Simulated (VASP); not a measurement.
# Mo: electron bands

Mo, cubic, space group Im3̄m (No. 229); a = 3.145 Å. The bands below were computed with r²SCAN in VASP (10 × 10 × 10 k-points). Zero is the Fermi level.

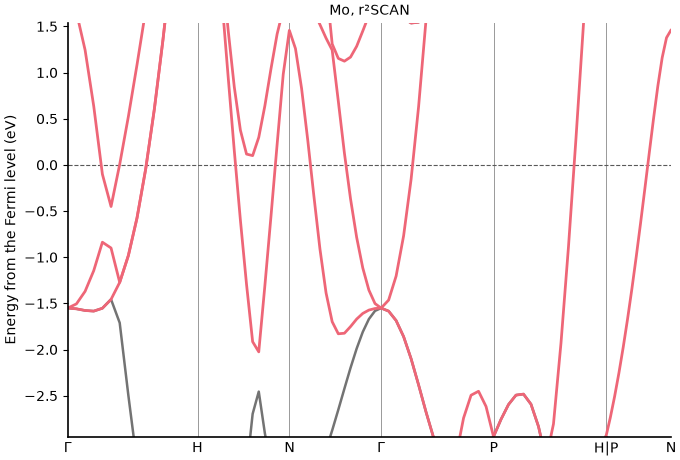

There is no gap: three bands pass through the Fermi level on the path. The lowest of them runs from −3.35 eV between P and Γ (about 40 % of the way from P) to 4.07 eV at H. Another, higher up, runs from −1.55 eV at Γ to 4.07 eV at H. Spin–orbit coupling isn't included.

Run time: 24 s on 2 MPI ranks of AMD EPYC 9R45 (Zen 5), shared host (VASP, SCF and bands, r2SCAN+rVV10, Mo, 1 atom, k-mesh 10×10×10, cutoff 400 eV).
